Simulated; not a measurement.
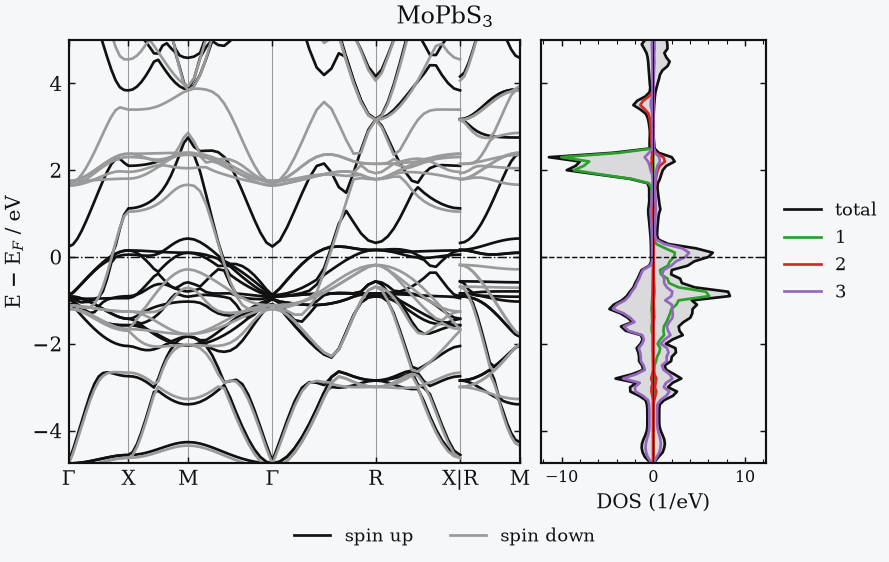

Band structure and density of states. Energies are counted from the Fermi level. The partial curves are projected on Löwdin-orthogonalised atomic shells. Spin-down states are drawn negative.

System: MoPbS$_{3}$, space group Pm-3m, 5 atoms in the cell.

DFT PBE, scalar-relativistic, plane waves, PAW, spin-polarised, 8×8×8 k mesh, 420 eV cutoff, Gaussian smearing of 0.1 eV.

Q: The numbered curves are projections. Which is which? The candidates: Mo 4d, Mo 5s, S 3p.

A: 1 is Mo 4d; 2 is Mo 5s; 3 is S 3p.

Q: Is there a gap at the Fermi level?

A: A metal: 4 spin-up and 1 spin-down bands cross the Fermi level along this path.

The structure is an invented one, so it need not be a known or stable phase. Spin-orbit coupling is left out, which matters for Pb.

Time and hardware: the run behind this (5 atoms in its input, 2 SCF iterations) took 69 s (wall time) on one thread of Arm Neoverse V2, with a peak memory of 0.62 GiB. The host was shared, so the time is rough. The program was a development build.
